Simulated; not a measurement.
**Ga2AsP: from a guess to a relaxed structure**

Aim: relax a trial structure of Ga2AsP and see where it ends.

Method: DFT PBE, scalar-relativistic, plane waves, PAW.

## Step 1: Starting point

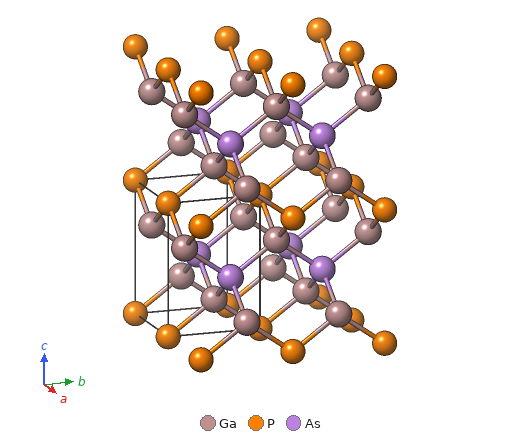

Start, viewed slightly off an axis; gallium pink, phosphorus orange, arsenic purple. 2×2×2 cells are drawn. Atoms on the faces are drawn again on the opposite ones.

Structure file:

```cif
data_structure
_symmetry_space_group_name_H-M 'P-4m2'
_symmetry_Int_Tables_number 115
_cell_length_a 3.8547
_cell_length_b 3.8547
_cell_length_c 5.4514
_cell_angle_alpha 90.000
_cell_angle_beta 90.000
_cell_angle_gamma 90.000
_cell_volume 81.00
loop_
_atom_site_label
_atom_site_type_symbol
_atom_site_symmetry_multiplicity
_atom_site_Wyckoff_symbol
_atom_site_fract_x
_atom_site_fract_y
_atom_site_fract_z
_atom_site_occupancy
Ga1 Ga 2 g 0.50000 0.00000 0.75000 1
P1 P 1 a 0.00000 0.00000 0.00000 1
As1 As 1 c 0.50000 0.50000 0.50000 1
```

The start is an ordering of an alloy on its end members' structure types: elements ordered on the sites of the GaAs type, As/P on As (P-4m2, No. 115).

## Step 2: Probe: one point on a coarse mesh

input.yaml

```yaml
crystal:
  lattice:
    - [3.85472602, 0.0, 0.0]
    - [0.0, 3.85472602, 0.0]
    - [0.0, 0.0, 5.45140582]
  atoms:
    - { symbol: Ga, position: [0.5, 0.0, 0.75] }
    - { symbol: Ga, position: [0.0, 0.5, 0.25] }
    - { symbol: P, position: [0.0, 0.0, 0.0] }
    - { symbol: As, position: [0.5, 0.5, 0.5] }
basis:
  ecutwfc: 420
kpoints:
  mp_grid: { grid: [4, 4, 4] }
hamiltonian:
  xc: pbe
scf:
  occupations: { method: gaussian, width: 0.1 }
  lower_state_search: "off"
output:
  forces: true
  stress: true
  eigenvalues: true
```

Launch:

```sh
$ dft run input.yaml --threads 1 --pin off --max-ram 2560MiB --backend cpu --events-out ev --progress --plain --runs-dir out
```

The program printed, shortened:

```text
[...]
SCF converged after 7 iterations
Free energy (F): -13179.044673 eV
[...]
E sigma→0 (E₀):  -13179.044673 eV
Fermi energy:    9.155013 eV
[...]
--- Forces (eV/Å), atoms counted from 1 ---
  atom   1  Ga     0.00000000     0.00000000     0.85820465
  atom   2  Ga     0.00000000     0.00000000    -0.85820465
  atom   3  P     -0.00000000     0.00000000     0.00000000
  atom   4  As    -0.00000000     0.00000000     0.00000000
[...]
--- Stress (GPa, compression-positive) ---
        8.656228       0.000000      -0.000000
        0.000000       8.656228       0.000000
       -0.000000       0.000000       7.471917
  P = ⅓ Tr σ = 8.2615 GPa (82.615 kbar)
--- Band table (eV; the first three rows and the last of 18) ---
  k-point 0: bands = ["-26.6763", "-26.6763", "-26.6709", "-26.6667", "-26.6545", "-6.4966", "-6.3572", "-6.3572", "-6.3540", "-6.2892", "-6.2853", "-6.2853", "-6.2532", "-6.2463", "-6.2268", "-4.6282", "-1.5664", "1.3746", "5.5515", "5.5515", "8.4247", "8.4369", "8.4369", "9.8729", [...]
[...]
```

Run time: 4.3 s. Hardware: 1 thread of AMD EPYC 7R43 (Zen 3), shared host; peak memory 0.35 GiB.

From the probe: pressure 8.3 GPa, largest force 0.86 eV/Å, gap on this mesh 1.44 eV. A cheap, loose relaxation comes first.

## Step 3: A loose first relaxation

Edit input.yaml of step 2 so:

```diff
@@ -23 +23,6 @@
   eigenvalues: true
+relax:
+  adjacent_minimum: "off"
+  f_tol: 0.04
+  max_steps: 70
+  cell: { stress_tol: 0.4 }
```

Launch:

```sh
$ dft run input.yaml --threads 1 --pin off --max-ram 2560MiB --backend cpu --events-out ev --progress --plain --runs-dir out
```

The program printed:

```text
Warning: RAYON_NUM_THREADS=1 ignored (pool sized by the plan → 1); use --threads N
Engine: dft, x86_64-unknown-linux-gnu
Pseudopotentials: kind: paw
Pseudopotential: Ga, paw, valence charge 13, recommended cutoff 420 eV (normal), Ga.paw
Pseudopotential: P, paw, valence charge 5, recommended cutoff 420 eV (normal), P.paw
Pseudopotential: As, paw, valence charge 15, recommended cutoff 420 eV (normal), As.paw
Functional definition: PBE
  parameter kappa = 0.804
  parameter beta = 0.06672455060314922
  exchange = pbe_x(kappa = kappa, mu = beta*pi^2/3)
  correlation = pbe_c(beta = beta)
Crystal: 4 atoms, lattice volume = 81.002 Å³
Basis set: ecut = 420 eV, 1539 PW (Γ), exchange–correlation on 54×54×80 points (8 copies of the dense FFT grid, shifted against one another)
Bands: 28, of which v1, the nominal top of the filled ones, is band 23 counted from 1 (22 counted from 0)
Symmetry: 8 space group operations
Space group: P-4m2 (ITA 115), of the structure as read, at distance tolerance 4.3e-5 Å
k-points: 18 of 64 (time reversal used)
Non-local potential: Ga, projectors of the file, l = 0: 2, l = 1: 2, l = 2: 3, l = 3: 1
Non-local potential: P, projectors of the file, l = 0: 2, l = 1: 2, l = 2: 2
Non-local potential: As, projectors of the file, l = 0: 2, l = 1: 2, l = 2: 3, l = 3: 1
PAW form: soft (Blöchl's): semilocal exchange-correlation on the pseudo side does not see the compensation charge
PAW one-centre angular grid: Ga, 590 points (default); XC on 64 Gauss nodes
PAW one-centre angular grid: P, 110 points (default); XC on 64 Gauss nodes
PAW one-centre angular grid: As, 590 points (default); XC on 64 Gauss nodes
Initial density: superposition of atomic densities (neutral atoms: chi_scale 0, normalization atom), corrected by the library's trained network
Initial wavefunctions: pseudopotential atomic-orbital guess
Functional: x = pbe(κ = 0.804, μ = 0.2195149727645171), c = pbe(β = 0.06672455060314922)
SCF iter   1: F=—  HF=-13179.047386 eV  |F-HF|=—  |Δ(HF+E_count)|=         —  Δρ=1.46e-3  dr2=1.42e-3  ethr=1.77e-3  ⟨swp⟩=6.6  Hψ=2207  notcnv=0
preconditioner: auto → Resta (q_TF=auto, 2.483 Å⁻¹)  ε∞=3.9  [insulator: Δε(μ)=1.432 eV  Ē_g=14.588 eV  σ=0.100 eV  W_gap=1.00  n_scr=20 (ndim 8)  ℏωp=24.8 eV  f_vac=0.031  D(μ)=0.00/eV (n_scr^D=0)  ε∞_Penn≈3.9]
SCF iter   2: F=—  HF=-13179.044776 eV  |F-HF|=—  |Δ(HF+E_count)|=   2.61e-3  Δρ=9.38e-4  dr2=4.81e-4  ethr=3.08e-6  ⟨swp⟩=2.8  Hψ=1006  notcnv=0  defer=3
SCF iter   3: F=—  HF=-13179.044632 eV  |F-HF|=—  |Δ(HF+E_count)|=   1.44e-4  Δρ=4.81e-4  dr2=1.60e-4  ethr=1.05e-6  ⟨swp⟩=2.0  Hψ=679  notcnv=0  defer=3
SCF iter   4: F=—  HF=-13179.044691 eV  |F-HF|=—  |Δ(HF+E_count)|=   5.84e-5  Δρ=1.64e-4  dr2=1.42e-5  ethr=3.49e-7  ⟨swp⟩=2.0  Hψ=801  notcnv=0  defer=3
SCF iter   5: F=—  HF=-13179.044672 eV  |F-HF|=—  |Δ(HF+E_count)|=   1.88e-5  Δρ=6.10e-5  dr2=1.90e-6  ethr=3.08e-8  ⟨swp⟩=2.0  Hψ=886  notcnv=0  defer=3
SCF iter   6: F=—  HF=-13179.044673 eV  |F-HF|=—  |Δ(HF+E_count)|=   1.23e-6  Δρ=2.74e-5  dr2=3.89e-7  ethr=4.13e-9  ⟨swp⟩=2.0  Hψ=907  notcnv=0  defer=3
SCF iter   7: F=-13179.044673 eV  HF=-13179.044673 eV  |F-HF|=1.51e-8  |Δ(HF+E_count)|=   1.18e-7  Δρ=8.30e-6  dr2=3.44e-8  ethr=2.17e-10  ⟨swp⟩=9.4  Hψ=2739  notcnv=0
SCF 1 converged in 7 iterations: F = -13179.044673 eV  dr2 = 3.44e-8
relax step   1: F+E_penalty+E_count = -13179.04467314 eV  Δ(F+E_penalty+E_count) = +0.000e0 eV  max|allowed force component| = 8.582e-1 eV/Å  Δτ_max = 0.0000 Å  P = +8.261 GPa  Ω = 81.002 Å³  (7 SCF iters, dr2 threshold 1.00e-7 eV, accepted)
Crystal: 4 atoms, lattice volume = 86.872 Å³
Basis set: ecut = 420 eV, 1715 PW (Γ), exchange–correlation on 54×54×80 points (8 copies of the dense FFT grid, shifted against one another)
Initial density: handed on by an earlier stage of this run
Initial wavefunctions: those handed on with the density
iter 1 solved again at ethr=4.09e-5 eV; its pass at ethr=3.10e-3 eV (dr2=1.88e-2 eV) is discarded
SCF iter   1: F=—  HF=-13179.263230 eV  |F-HF|=—  |Δ(HF+E_count)|=         —  Δρ=5.88e-3  dr2=1.91e-2  ethr=4.09e-5  ⟨swp⟩=2.0  Hψ=3049  notcnv=0
preconditioner: auto → Resta (q_TF=auto, 2.454 Å⁻¹)  ε∞=3.8  [insulator: Δε(μ)=0.961 eV  Ē_g=14.290 eV  σ=0.100 eV  W_gap=1.00  n_scr=20 (ndim 8)  ℏωp=23.9 eV  f_vac=0.059  D(μ)=0.00/eV (n_scr^D=0)  ε∞_Penn≈3.8]
SCF iter   2: F=—  HF=-13179.261450 eV  |F-HF|=—  |Δ(HF+E_count)|=   1.78e-3  Δρ=3.22e-3  dr2=6.45e-3  ethr=4.09e-5  ⟨swp⟩=1.4  Hψ=512  notcnv=0
SCF iter   3: F=—  HF=-13179.262086 eV  |F-HF|=—  |Δ(HF+E_count)|=   6.36e-4  Δρ=5.10e-4  dr2=2.86e-4  ethr=1.40e-5  ⟨swp⟩=2.2  Hψ=694  notcnv=0
SCF iter   4: F=—  HF=-13179.262353 eV  |F-HF|=—  |Δ(HF+E_count)|=   2.66e-4  Δρ=3.35e-4  dr2=8.97e-5  ethr=6.22e-7  ⟨swp⟩=2.0  Hψ=918  notcnv=0
SCF iter   5: F=—  HF=-13179.262352 eV  |F-HF|=—  |Δ(HF+E_count)|=   1.23e-6  Δρ=1.15e-4  dr2=1.11e-5  ethr=1.95e-7  ⟨swp⟩=2.0  Hψ=918  notcnv=0
SCF iter   6: F=—  HF=-13179.262369 eV  |F-HF|=—  |Δ(HF+E_count)|=   1.76e-5  Δρ=3.33e-5  dr2=1.41e-6  ethr=2.42e-8  ⟨swp⟩=2.0  Hψ=828  notcnv=0
SCF iter   7: F=-13179.262370 eV  HF=-13179.262370 eV  |F-HF|=2.55e-7  |Δ(HF+E_count)|=   7.78e-7  Δρ=1.56e-5  dr2=2.02e-7  ethr=8.70e-10  ⟨swp⟩=7.2  Hψ=2777  notcnv=0
SCF 2 converged in 7 iterations: F = -13179.262370 eV  dr2 = 2.02e-7
relax step   2: F+E_penalty+E_count = -13179.26237021 eV  Δ(F+E_penalty+E_count) = -2.177e-1 eV  max|allowed force component| = 1.140e-2 eV/Å  Δτ_max = 0.0507 Å  P = +1.748 GPa  Ω = 86.872 Å³  energy of the carried Pulay correction = -1.514e-3 eV  (7 SCF iters, dr2 threshold 4.00e-7 eV, accepted)
Crystal: 4 atoms, lattice volume = 88.827 Å³
Basis set: ecut = 420 eV, 1739 PW (Γ), exchange–correlation on 54×54×80 points (8 copies of the dense FFT grid, shifted against one another)
iter 1 solved again at ethr=2.72e-6 eV; its pass at ethr=3.10e-3 eV (dr2=1.25e-3 eV) is discarded
SCF iter   1: F=—  HF=-13179.273121 eV  |F-HF|=—  |Δ(HF+E_count)|=         —  Δρ=1.10e-3  dr2=1.22e-3  ethr=2.72e-6  ⟨swp⟩=3.2  Hψ=2962  notcnv=0
preconditioner: auto → Resta (q_TF=auto, 2.445 Å⁻¹)  ε∞=3.8  [insulator: Δε(μ)=0.808 eV  Ē_g=14.195 eV  σ=0.100 eV  W_gap=1.00  n_scr=20 (ndim 8)  ℏωp=23.6 eV  f_vac=0.050  D(μ)=0.00/eV (n_scr^D=0)  ε∞_Penn≈3.8]
SCF iter   2: F=—  HF=-13179.272993 eV  |F-HF|=—  |Δ(HF+E_count)|=   1.28e-4  Δρ=6.17e-4  dr2=4.01e-4  ethr=2.65e-6  ⟨swp⟩=1.7  Hψ=528  notcnv=0
SCF iter   3: F=—  HF=-13179.273025 eV  |F-HF|=—  |Δ(HF+E_count)|=   3.18e-5  Δρ=1.27e-4  dr2=2.41e-5  ethr=8.72e-7  ⟨swp⟩=2.0  Hψ=615  notcnv=0
SCF iter   4: F=—  HF=-13179.273040 eV  |F-HF|=—  |Δ(HF+E_count)|=   1.47e-5  Δρ=5.53e-5  dr2=2.82e-6  ethr=5.25e-8  ⟨swp⟩=2.0  Hψ=928  notcnv=0
SCF iter   5: F=—  HF=-13179.273040 eV  |F-HF|=—  |Δ(HF+E_count)|=   7.62e-7  Δρ=2.84e-5  dr2=5.66e-7  ethr=8.70e-10  ⟨swp⟩=8.1  Hψ=2839  notcnv=0
SCF iter   6: F=-13179.273042 eV  HF=-13179.273042 eV  |F-HF|=6.16e-8  |Δ(HF+E_count)|=   1.15e-6  Δρ=8.33e-6  dr2=6.02e-8  ethr=8.70e-10  ⟨swp⟩=6.0  Hψ=2379  notcnv=0
SCF 3 converged in 6 iterations: F = -13179.273042 eV  dr2 = 6.02e-8
relax step   3: F+E_penalty+E_count = -13179.27304167 eV  Δ(F+E_penalty+E_count) = -1.067e-2 eV  max|allowed force component| = 5.046e-2 eV/Å  Δτ_max = 0.0051 Å  P = +0.127 GPa  Ω = 88.827 Å³  energy of the carried Pulay correction = -1.995e-3 eV  (6 SCF iters, dr2 threshold 4.00e-7 eV, accepted)
Crystal: 4 atoms, lattice volume = 88.973 Å³
iter 1 solved again at ethr=9.62e-8 eV; its pass at ethr=3.10e-3 eV (dr2=4.42e-5 eV) is discarded
SCF iter   1: F=—  HF=-13179.273270 eV  |F-HF|=—  |Δ(HF+E_count)|=         —  Δρ=3.67e-4  dr2=4.13e-5  ethr=9.62e-8  ⟨swp⟩=2.9  Hψ=2578  notcnv=0
preconditioner: auto → Resta (q_TF=auto, 2.444 Å⁻¹)  ε∞=3.8  [insulator: Δε(μ)=0.791 eV  Ē_g=14.189 eV  σ=0.100 eV  W_gap=1.00  n_scr=20 (ndim 8)  ℏωp=23.6 eV  f_vac=0.046  D(μ)=0.00/eV (n_scr^D=0)  ε∞_Penn≈3.8]
SCF iter   2: F=—  HF=-13179.273262 eV  |F-HF|=—  |Δ(HF+E_count)|=   8.64e-6  Δρ=1.92e-4  dr2=1.34e-5  ethr=8.99e-8  ⟨swp⟩=1.0  Hψ=504  notcnv=0
SCF iter   3: F=—  HF=-13179.273263 eV  |F-HF|=—  |Δ(HF+E_count)|=   7.76e-7  Δρ=2.47e-5  dr2=6.14e-7  ethr=2.91e-8  ⟨swp⟩=2.0  Hψ=819  notcnv=0
SCF iter   4: F=—  HF=-13179.273263 eV  |F-HF|=—  |Δ(HF+E_count)|=   2.31e-7  Δρ=1.21e-5  dr2=1.29e-7  ethr=3.46e-10  ⟨swp⟩=6.8  Hψ=2668  notcnv=0
SCF iter   5: F=-13179.273263 eV  HF=-13179.273263 eV  |F-HF|=1.10e-8  |Δ(HF+E_count)|=   1.82e-8  Δρ=3.86e-6  dr2=1.64e-8  ethr=2.80e-10  ⟨swp⟩=5.3  Hψ=2152  notcnv=0
SCF 4 converged in 5 iterations: F = -13179.273263 eV  dr2 = 1.64e-8
relax step   4: F+E_penalty+E_count = -13179.27326275 eV  Δ(F+E_penalty+E_count) = -2.211e-4 eV  max|allowed force component| = 8.607e-4 eV/Å  Δτ_max = 0.0036 Å  P = +0.006 GPa  Ω = 88.973 Å³  energy of the carried Pulay correction = -2.030e-3 eV  (5 SCF iters, dr2 threshold 1.59e-7 eV, accepted)
Initial wavefunctions: pseudopotential atomic-orbital guess (no wavefunctions were taken with the density)
iter 1 solved again at ethr=4.91e-7 eV; its pass at ethr=3.10e-3 eV (dr2=2.26e-4 eV) is discarded
SCF iter   1: F=—  HF=-13179.263680 eV  |F-HF|=—  |Δ(HF+E_count)|=         —  Δρ=8.56e-4  dr2=1.93e-5  ethr=4.91e-7  ⟨swp⟩=3.2  Hψ=3326  notcnv=0
preconditioner: auto → Resta (q_TF=auto, 2.444 Å⁻¹)  ε∞=3.8  [insulator: Δε(μ)=0.793 eV  Ē_g=14.191 eV  σ=0.100 eV  W_gap=1.00  n_scr=20 (ndim 8)  ℏωp=23.6 eV  f_vac=0.045  D(μ)=0.00/eV (n_scr^D=0)  ε∞_Penn≈3.8]
SCF iter   2: F=—  HF=-13179.272574 eV  |F-HF|=—  |Δ(HF+E_count)|=   8.89e-3  Δρ=4.35e-4  dr2=5.29e-6  ethr=4.20e-8  ⟨swp⟩=2.1  Hψ=838  notcnv=0
SCF iter   3: F=—  HF=-13179.275478 eV  |F-HF|=—  |Δ(HF+E_count)|=   2.90e-3  Δρ=8.47e-5  dr2=3.56e-7  ethr=1.15e-8  ⟨swp⟩=2.1  Hψ=820  notcnv=0
SCF iter   4: F=—  HF=-13179.275588 eV  |F-HF|=—  |Δ(HF+E_count)|=   1.10e-4  Δρ=1.28e-5  dr2=7.51e-8  ethr=7.75e-10  ⟨swp⟩=2.0  Hψ=828  notcnv=0
SCF iter   5: F=—  HF=-13179.275589 eV  |F-HF|=—  |Δ(HF+E_count)|=   8.33e-7  Δρ=4.00e-6  dr2=1.92e-8  ethr=1.63e-10  ⟨swp⟩=2.0  Hψ=810  notcnv=0
SCF iter   6: F=—  HF=-13179.275589 eV  |F-HF|=—  |Δ(HF+E_count)|=   6.82e-8  Δρ=1.63e-6  dr2=4.04e-9  ethr=4.17e-11  ⟨swp⟩=2.0  Hψ=637  notcnv=0
SCF iter   7: F=-13179.275589 eV  HF=-13179.275589 eV  |F-HF|=1.87e-10  |Δ(HF+E_count)|=   1.24e-8  Δρ=3.82e-7  dr2=2.12e-10  ethr=5.57e-12  ⟨swp⟩=6.6  Hψ=2066  notcnv=0
SCF 5 converged in 7 iterations: F = -13179.275589 eV  dr2 = 2.12e-10
relax step   5: F+E_penalty+E_count = -13179.27558926 eV  Δ(F+E_penalty+E_count) = -2.327e-3 eV  max|allowed force component| = 4.930e-4 eV/Å  Δτ_max = 0.0000 Å  P = +0.021 GPa  Ω = 88.973 Å³  stress off target by 2.91e-2 GPa  SCF on the basis re-selected at this cell (its energy is not comparable with the rows above)  (7 SCF iters)
basis re-selected at this cell: Δ(F+E_penalty+E_count) = -2.327e-3 eV, ΔP = +0.015 GPa vs the last step (what re-selecting the basis moved, of the pressure what is left beyond the Pulay correction that the steps carried, after the strain that the cell walked since its last selection, with what the two solves' SCF thresholds leave and, on support functions, any second-order correction that the steps lacked; it is no measure of the basis error at this ecutwfc). This SCF's stress stands 2.91e-2 GPa from its target on what of the cell is left free (relax.cell.stress_tol is 4.00e-1 GPa) and its largest allowed force component is 4.93e-4 eV/Å (relax.f_tol is 4.00e-2 eV/Å): within both
SCF converged after 7 iterations
Free energy (F): -13179.275589 eV
Harris-Foulkes:  -13179.275589 eV  (|F-HF|=1.87e-10)
Internal energy: -13179.275589 eV  (E = F + TS)
E sigma→0 (E₀):  -13179.275589 eV
Fermi energy:    7.621292 eV
--- Per-component energies (eV) ---
  E_band       = -391.088673
  E_kinetic    = 403.750843
  E_local      = -6390.241293  (includes V_loc(G=0)·N_el)
  E_nonlocal   = 213.306055
  E_hartree    = 3118.568202
  E_xc         = -278.027518
  E_vxc        = -254.923370  (∫ρ·V_xc dr)
  E_paw        = -6383.488475  (= ΣΔE_a)
  E_vpaw       = -600.117392  (= ΣTr[D̂ρ^β])
  E_aug_tail   = -0.000211  (compensation charges beyond the density's cutoff)
  E_ewald      = -3863.143191
  E_smearing   = -0.000000  (= −TS)
  E_closure    = 0.000000  (closes the sum)
  Σ components = -13179.275589   (vs F -13179.275589, Δ=0.00e0)
--- Forces (eV/Å), atoms counted from 1 ---
  atom   1  Ga    -0.00000000    -0.00000000    -0.00049301
  atom   2  Ga    -0.00000000    -0.00000000     0.00049301
  atom   3  P      0.00000000     0.00000000    -0.00000000
  atom   4  As     0.00000000     0.00000000    -0.00000000
  max |Σ_I F_I| component: 9.50e-17 eV/Å
--- Stress (GPa, compression-positive) ---
        0.029061      -0.000000       0.000000
       -0.000000       0.029061       0.000000
        0.000000       0.000000       0.005764
  P = ⅓ Tr σ = 0.0213 GPa (0.213 kbar)
--- Band table (eV; the first three rows and the last of 18) ---
  k-point 0: bands = ["-27.7041", "-27.7041", "-27.6999", "-27.6942", "-27.6843", "-7.5317", "-7.4378", "-7.4378", "-7.4298", "-7.3883", "-7.3868", "-7.3868", "-7.3618", "-7.3526", "-7.3366", "-5.1509", "-2.5425", "0.6279", "4.5484", "4.5484", "7.1931", "7.1931", "7.2249", "8.0161", "8.7728", "8.8160", "10.9991", "10.9991"]
  k-point 1: bands = ["-27.7041", "-27.7041", "-27.6999", "-27.6942", "-27.6843", "-7.5195", "-7.4483", "-7.4308", "-7.4308", "-7.3944", "-7.3944", "-7.3843", "-7.3649", "-7.3506", "-7.3387", "-4.9067", "-3.1937", "1.5578", "4.7888", "4.7888", "5.4164", "6.5834", "6.5834", "8.6608", "9.4826", "9.6993", "10.4811", "11.9016"]
  k-point 2: bands = ["-27.7041", "-27.7041", "-27.6999", "-27.6942", "-27.6843", "-7.4890", "-7.4847", "-7.4167", "-7.4167", "-7.4091", "-7.4091", "-7.3765", "-7.3717", "-7.3474", "-7.3419", "-4.3219", "-4.0740", "3.2826", "3.4572", "5.2833", "5.2833", "5.8053", "5.8053", "8.9867", "9.3964", "10.5383", "10.6849", "13.6495"]
  k-point 17: bands = ["-27.7045", "-27.7045", "-27.6990", "-27.6919", "-27.6849", "-7.5270", "-7.5171", "-7.4140", "-7.3979", "-7.3872", "-7.3872", "-7.3624", "-7.3624", "-7.3563", "-7.3563", "-2.7083", "-2.3592", "0.7294", "0.7294", "3.8162", "3.8162", "3.9573", "3.9935", "11.8328", "11.8328", "11.9196", "12.0044", "12.9191"]
--- Relaxed structure (4 steps of the walk, 4 accepted, 1 SCFs on fresh bases) ---
  F+E_penalty+E_count = -13179.27558926 eV   max|allowed force component| = 4.930e-4 eV/Å   (the final SCF, on the basis selected at the relaxed cell)
  cell:  # Å, volume = 88.9732 Å³
    - [3.9952189008622403, 0.0, 5.490587258682208e-33]
    - [0.0, 3.9952189008622403, 0.0]
    - [7.76486297129829e-33, 0.0, 5.574145219681502]
  atoms:
    - { symbol: Ga, position: [0.5, 0.0, 0.7590333587842576] }
    - { symbol: Ga, position: [1.3739776366946309e-34, 0.5, 0.24096664121574243] }
    - { symbol: P, position: [1.9860222203131473e-33, 0.0, 0.0] }
    - { symbol: As, position: [0.5, 0.5, 0.5] }
```

Wall time 24 s (1 thread of AMD EPYC 7R43 (Zen 3), shared host); peak memory 0.4 GiB.

The steps of the relaxation:

```
step  energy from step 1 (eV/cell)  largest force component (eV/Å)  pressure (GPa)  volume (Å³)
   1                        0.0000                          0.8582            8.26        81.00
   2                       -0.2177                          0.0114            1.75        86.87
   3                       -0.2284                          0.0505            0.13        88.83
   4                       -0.2286                          0.0009            0.01        88.97
   5                       -0.2309                          0.0005            0.02        88.97
```

Step 1 is the start. Step 5 repeats the geometry before it on a plane-wave basis chosen anew for that cell, so its energy need not be comparable with the rows above.

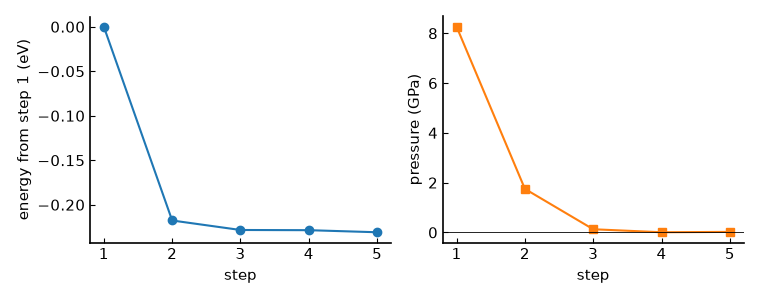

Energy and pressure along the relaxation.

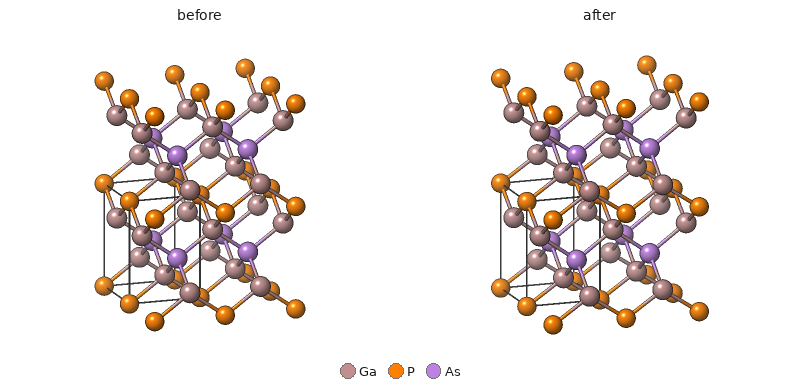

Before and after, at one scale.

|  | before | after | change |
| --- | --- | --- | --- |
| a (Å) | 3.855 | 3.995 | +3.6 % |
| b (Å) | 3.855 | 3.995 | +3.6 % |
| c (Å) | 5.451 | 5.574 | +2.3 % |
| volume (Å³/atom) | 20.25 | 22.24 | +9.8 % |
| shortest distance (Å) | 2.361 | 2.407 | +2.0 % |
| space group (0.01 Å) | P-4m2 | P-4m2 | same |

The run keeps the 8 symmetry operations of the start, so it could not have lowered the symmetry.

(Part 1 of 2 ends here.)
